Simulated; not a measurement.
# WTeS and WTeSe: how the bands change down the column

WTeS and WTeSe in single layers of one structure, both calculated with the PBE functional. They differ in one element alone, S and Se, which stand in one column of the periodic table. Each panel has its zero at its own valence-band top.

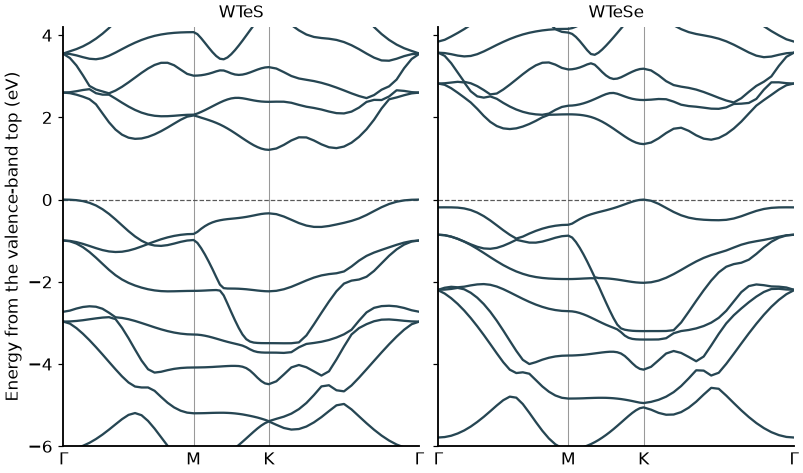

| compound | a (Å) | gap on the path (eV) | kind | valence top | conduction bottom |
| --- | --- | --- | --- | --- | --- |
| WTeS | 3.37 | 1.21 | indirect | Γ | K |
| WTeSe | 3.44 | 1.35 | direct | K | K |

From WTeS to WTeSe the gap rises, from 1.21 to 1.35 eV. WTeS is indirect and WTeSe is direct. Spin–orbit coupling is left out, which matters most for the heaviest of them.

Wall times of the underlying runs (SCF and bands, PBE, 3 atoms, k-mesh 9×9×1, cutoff 420 eV), on shared hosts:

| formula | hardware | wall time |
| --- | --- | --- |
| TeWS | 4 threads of AMD EPYC 7R43 (Zen 3) | 11 s |
| TeWSe | 4 threads of AMD EPYC 9R14 (Zen 4) | 5.7 s |
